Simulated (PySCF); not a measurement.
# C6H6: electronic excitations at several levels of theory, part 2 of 2

PySCF 2.14.0. Atoms count from 0. Earlier steps stand in the parts before.

## Step 6: TDDFT and polarisability: PBE0/6-31G*

What the job is given:

```
{"job": {"kind": "uv", "xc": "PBE0", "basis": "6-31G*"}, "charge": 0, "multiplicity": 1}
C     -0.770106     1.082646     0.393594
C     -1.338397    -0.188472     0.312847
C     -0.558724    -1.277430    -0.076461
C      0.789060    -1.096112    -0.385142
C      1.357879     0.174648    -0.304530
C      0.577947     1.263474     0.085018
H     -1.380571     1.936056     0.699039
H     -2.394502    -0.331073     0.554816
H     -1.004273    -2.273288    -0.139661
H      1.399366    -1.949687    -0.690422
H      2.414038     0.317274    -0.546476
H      1.023758     2.259210     0.148357
```

With the program's defaults for keys left out, this is: TDDFT PBE0/6-31G*, vertical, gas phase, core orbitals frozen in the response.

Standard output:

```text
coarse grid: 10240 points
cycle   1  E = -231.9810482493  dE =  8.986e-01  |g| = 3.376e-01  |ddm| = 3.377e+00
cycle   2  E = -231.9839677097  dE = -2.919e-03  |g| = 3.356e-01  |ddm| = 7.749e-01
cycle   3  E = -232.0147383710  dE = -3.077e-02  |g| = 1.517e-02  |ddm| = 3.869e-01
cycle   4  E = -232.0147866693  dE = -4.830e-05  |g| = 3.884e-03  |ddm| = 1.864e-02
cycle   5  E = -232.0147904326  dE = -3.763e-06  |g| = 2.552e-04  |ddm| = 4.263e-03
final grid: 99480 points
cycle   6  E = -231.9607309958  dE = -2.201e-05  |g| = 6.529e-03  |ddm| = 1.996e-02
cycle   7  E = -231.9607314255  dE = -4.297e-07  |g| = 6.617e-03  |ddm| = 1.434e-02
cycle   8  E = -231.9607433915  dE = -1.197e-05  |g| = 3.939e-04  |ddm| = 7.189e-03
cycle   9  E = -231.9607434154  dE = -2.390e-08  |g| = 2.430e-04  |ddm| = 5.954e-04
cycle  10  E = -231.9607434327  dE = -1.734e-08  |g| = 2.517e-05  |ddm| = 2.732e-04
cycle  11  E = -231.9607434329  dE = -1.585e-10  |g| = 9.445e-06  |ddm| = 3.664e-05
converged SCF energy = -231.9607434329

Static polarisability (au): isotropic 54.438, principal 20.967 71.159 71.188

Singlet excitations
state   eV       nm        f      main configurations
  1   5.6432    219.7   0.00000   H->L 0.35, H-1->L+1 0.35, H->L+1 0.15
  2   6.4148    193.3   0.00000   H->L+1 0.35, H-1->L 0.35, H->L 0.15
  3   7.4639    166.1   0.56757   H-1->L 0.48, H->L+1 0.48
  4   7.4647    166.1   0.56819   H-1->L+1 0.48, H->L 0.48
  5   7.9150    156.6   0.00000   H-2->L 0.50, H-3->L+1 0.43
  6   8.0160    154.7   0.00104   H-2->L+1 0.75, H-2->L 0.11, H-3->L 0.10
  7   8.0169    154.7   0.00000   H-3->L+1 0.44, H-2->L 0.39, H-3->L 0.10
  8   8.0218    154.6   0.00555   H-3->L 0.77, H-2->L+1 0.14, H-3->L+1 0.09
  9   8.3065    149.3   0.00000   H->L+2 0.99
 10   8.3091    149.2   0.00000   H-1->L+2 0.99

Triplet excitations (Tamm-Dancoff, eV): 4.1406 4.8702 4.8705 5.3028
```

It took 6.4 s on 1 thread of AMD EPYC 7B13, shared host; peak memory 0.58 GiB.

In short: HOMO -7.00 eV, LUMO 0.23 eV; lowest singlet 5.64 eV.

## Step 7: TDDFT and polarisability: PBE0/def2-SVP

The job, as its differences from that of step 6:

```diff
@@ -1,2 +1,2 @@
-{"job": {"kind": "uv", "xc": "PBE0", "basis": "6-31G*"}, "charge": 0, "multiplicity": 1}
+{"job": {"kind": "uv", "xc": "PBE0", "basis": "def2-SVP"}, "charge": 0, "multiplicity": 1}
 C     -0.770106     1.082646     0.393594
```

Level: TDDFT PBE0/def2-SVP, vertical, gas phase, core orbitals frozen in the response.

Standard output:

```text
coarse grid: 10240 points
cycle   1  E = -231.7406557783  dE =  8.354e-01  |g| = 2.909e-01  |ddm| = 4.242e+00
cycle   2  E = -231.7431348081  dE = -2.479e-03  |g| = 2.927e-01  |ddm| = 8.290e-01
cycle   3  E = -231.7667094850  dE = -2.357e-02  |g| = 1.470e-02  |ddm| = 3.484e-01
cycle   4  E = -231.7667546007  dE = -4.512e-05  |g| = 3.911e-03  |ddm| = 3.135e-02
cycle   5  E = -231.7667584528  dE = -3.852e-06  |g| = 2.459e-04  |ddm| = 5.571e-03
final grid: 99480 points
cycle   6  E = -231.8021462550  dE = -1.853e-05  |g| = 6.138e-03  |ddm| = 2.833e-02
cycle   7  E = -231.8021459052  dE =  3.498e-07  |g| = 6.399e-03  |ddm| = 1.452e-02
cycle   8  E = -231.8021571384  dE = -1.123e-05  |g| = 3.426e-04  |ddm| = 7.359e-03
cycle   9  E = -231.8021571563  dE = -1.787e-08  |g| = 2.198e-04  |ddm| = 6.175e-04
cycle  10  E = -231.8021571706  dE = -1.432e-08  |g| = 2.012e-05  |ddm| = 2.672e-04
cycle  11  E = -231.8021571707  dE = -9.288e-11  |g| = 9.043e-06  |ddm| = 3.170e-05
converged SCF energy = -231.8021571707

Static polarisability (au): isotropic 57.988, principal 27.929 73.002 73.032

Singlet excitations
state   eV       nm        f      main configurations
  1   5.5894    221.8   0.00000   H->L 0.35, H-1->L+1 0.35, H->L+1 0.15
  2   6.3442    195.4   0.00000   H->L+1 0.35, H-1->L 0.35, H->L 0.15
  3   7.3803    168.0   0.59904   H-1->L 0.48, H->L+1 0.48
  4   7.3810    168.0   0.59971   H-1->L+1 0.48, H->L 0.48
  5   7.7822    159.3   0.00000   H-2->L 0.50, H-3->L+1 0.43
  6   7.8256    158.4   0.00000   H->L+2 0.99
  7   7.8281    158.4   0.00000   H-1->L+2 0.99
  8   7.8779    157.4   0.00412   H-2->L+1 0.87, H-2->L 0.11
  9   7.8799    157.3   0.00000   H-3->L+1 0.43, H-2->L 0.38, H-3->L 0.11
 10   7.8823    157.3   0.00512   H-3->L 0.85, H-3->L+1 0.13

Triplet excitations (Tamm-Dancoff, eV): 4.1223 4.8389 4.8391 5.2671
```

Run time: 7.3 s. Hardware: 1 thread of AMD EPYC 7B13, shared host; peak memory 0.58 GiB.

In short: HOMO -7.26 eV, LUMO -0.09 eV; lowest singlet 5.59 eV.

## Step 8: Ultraviolet spectrum: PBE0/def2-TZVP

The job, as its differences from that of step 7:

```diff
@@ -1,2 +1,2 @@
-{"job": {"kind": "uv", "xc": "PBE0", "basis": "def2-SVP"}, "charge": 0, "multiplicity": 1}
+{"job": {"kind": "uv", "xc": "PBE0", "basis": "def2-TZVP"}, "charge": 0, "multiplicity": 1}
 C     -0.770106     1.082646     0.393594
```

With the program's defaults for keys left out, this is: TDDFT PBE0/def2-TZVP, vertical, gas phase, core orbitals frozen in the response.

Standard output:

```text
coarse grid: 10240 points
cycle   1  E = -232.0252266719  dE =  8.853e-01  |g| = 3.518e-01  |ddm| = 2.716e+00
cycle   2  E = -232.0190260171  dE =  6.201e-03  |g| = 3.928e-01  |ddm| = 5.692e-01
cycle   3  E = -232.0599319476  dE = -4.091e-02  |g| = 2.392e-02  |ddm| = 3.117e-01
cycle   4  E = -232.0600512495  dE = -1.193e-04  |g| = 6.717e-03  |ddm| = 2.290e-02
cycle   5  E = -232.0600614326  dE = -1.018e-05  |g| = 3.335e-04  |ddm| = 6.534e-03
cycle   6  E = -232.0600614323  dE =  2.807e-10  |g| = 3.235e-04  |ddm| = 6.036e-04
final grid: 99480 points
cycle   7  E = -232.0446169606  dE = -4.469e-05  |g| = 6.588e-03  |ddm| = 8.475e-02
cycle   8  E = -232.0446145985  dE =  2.362e-06  |g| = 7.163e-03  |ddm| = 1.034e-02
cycle   9  E = -232.0446280787  dE = -1.348e-05  |g| = 6.159e-04  |ddm| = 5.292e-03
cycle  10  E = -232.0446281398  dE = -6.105e-08  |g| = 3.369e-04  |ddm| = 6.453e-04
cycle  11  E = -232.0446281712  dE = -3.145e-08  |g| = 6.754e-05  |ddm| = 2.838e-04
cycle  12  E = -232.0446281725  dE = -1.228e-09  |g| = 7.877e-06  |ddm| = 5.901e-05
cycle  13  E = -232.0446281725  dE = -1.251e-11  |g| = 3.418e-06  |ddm| = 7.327e-06
converged SCF energy = -232.0446281725

Static polarisability (au): isotropic 65.195, principal 38.652 78.452 78.481

Singlet excitations
state   eV       nm        f      main configurations
  1   5.4963    225.6   0.00000   H->L 0.35, H-1->L+1 0.35, H->L+1 0.15
  2   6.1795    200.6   0.00000   H->L+1 0.35, H-1->L 0.35, H->L 0.15
  3   7.1452    173.5   0.58564   H-1->L 0.48, H->L+1 0.48
  4   7.1459    173.5   0.58639   H-1->L+1 0.48, H->L 0.48
  5   7.5085    165.1   0.00000   H->L+2 0.99
  6   7.5110    165.1   0.00000   H-1->L+2 0.99
  7   7.6677    161.7   0.00000   H-2->L 0.50, H-3->L+1 0.43
  8   7.7548    159.9   0.00947   H-2->L+1 0.72, H-3->L 0.20
  9   7.7615    159.7   0.00000   H-3->L+1 0.41, H-2->L 0.36, H-3->L 0.13
 10   7.7621    159.7   0.00104   H-3->L 0.64, H-3->L+1 0.15, H-2->L+1 0.14

Triplet excitations (Tamm-Dancoff, eV): 4.1026 4.7704 4.7706 5.1421
```

Wall time 20 s (1 thread of AMD EPYC 7B13, shared host); peak memory 0.97 GiB.

Key values: HOMO -7.28 eV, LUMO -0.22 eV; lowest singlet 5.50 eV.

## Step 9: Run by run: electronic excitations

Excitations and ground-state properties, with basis size and wall time:

| run | lowest singlet (eV) | brightest (eV) | f | gap (eV) | α (Å³) | μ (D) | functions | time |
| --- | --- | --- | --- | --- | --- | --- | --- | --- |
| CAM-B3LYP/def2-SVPD | 5.50 | 7.18 | 0.620 | 9.36 | 9.94 | 0.00 | 168 | 27 s |
| wB97X-D/def2-SVPD | 5.51 | 7.20 | 0.624 | 10.58 | 9.98 | 0.00 | 168 | 41 s |
| LC-wPBE/def2-SVPD | 5.55 | 7.31 | 0.631 | 11.70 | 9.72 | 0.00 | 168 | 63 s |
| PBE0/6-31G* | 5.64 | 7.46 | 0.568 | 7.24 | 8.07 | 0.00 | 96 | 6.4 s |
| PBE0/def2-SVP | 5.59 | 7.38 | 0.600 | 7.17 | 8.59 | 0.00 | 114 | 7.3 s |
| PBE0/def2-TZVP | 5.50 | 7.15 | 0.586 | 7.05 | 9.66 | 0.00 | 222 | 20 s |

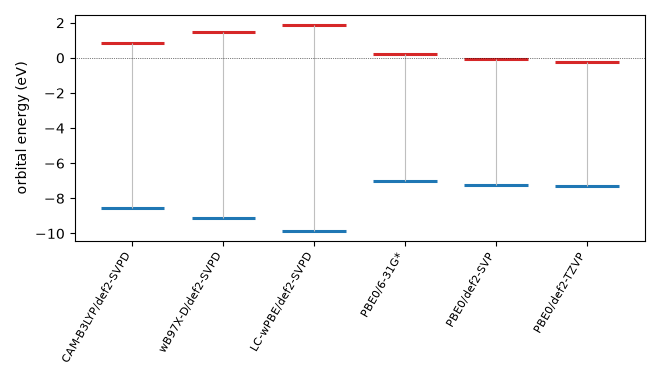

HOMO (blue) and LUMO (red) run by run.

Measured dipole: 0.00 D (gas; NIST CCCBDB Release 22 (SRD 101), experimental dipoles).

Measured polarisability: 9.96 Å³ (gas; NIST CCCBDB Release 22 (SRD 101), experimental polarizabilities).

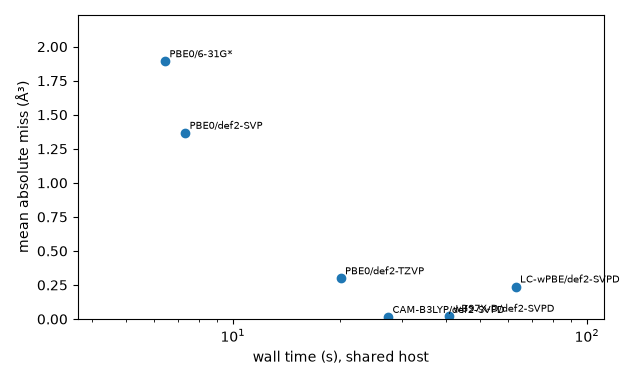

Cost against miss for the measured polarisability.

## Step 10: Summary of results

What follows sums up all 2 parts.

| quantity | value |
| --- | --- |
| point group | D6h |
| rotational constants (main isotopes) | 5.70, 5.69, 2.85 GHz |
| lowest singlet (CAM-B3LYP/def2-SVPD) | 5.50 eV (225 nm), f = 0.000 |
| brightest single state of those computed | state 4, 7.18 eV, f = 0.620 |
| lowest triplet | 4.12 eV |
| vertical ionisation energy (ΔSCF) | 9.34 eV |
| range of the lowest singlet | 5.50 to 5.64 eV |

Single values in the summary come from the first run of each kind that ended normally (CAM-B3LYP/def2-SVPD), which need not be the best level. The start was shaken at random, so part of the energy gained undoes that. The optimisation took 10 steps and gained 1.037 eV; among the close pairs (by a distance rule), C2–C3 changed most, from 1.556 to 1.395 Å. The lowest computed singlet (5.50 eV) lies 0.60 eV from the lowest measured one (4.90 eV): they may be different states (doubly excited ones can't be computed here), or differ by the method's error or as vertical against adiabatic energies. The lowest computed triplet (4.12 eV, vertical) stands against 3.95 eV for the lowest triplet in the measured list; the two are paired by order alone, not by symmetry. The lowest singlet, at 5.50 eV, is HOMO→LUMO 0.34, HOMO−1→LUMO+1 0.34 and is dark; of the 10 states computed, the strongest absorption comes from states 3 to 4 together at 7.18 eV. The lowest triplet lies 1.39 eV below the lowest singlet (triplets in Tamm-Dancoff, singlets in full TDDFT). ΔSCF puts the ionisation energy at 9.34 eV, 0.81 eV above −ε(HOMO). The dipole moment, 0.00 D, compares with 0.00 D measured (one conformer here). The polarisability is 0 % below the measured 9.96 Å³. One molecule ranks no method: errors cancel, and vibration and temperature are missing from all runs.
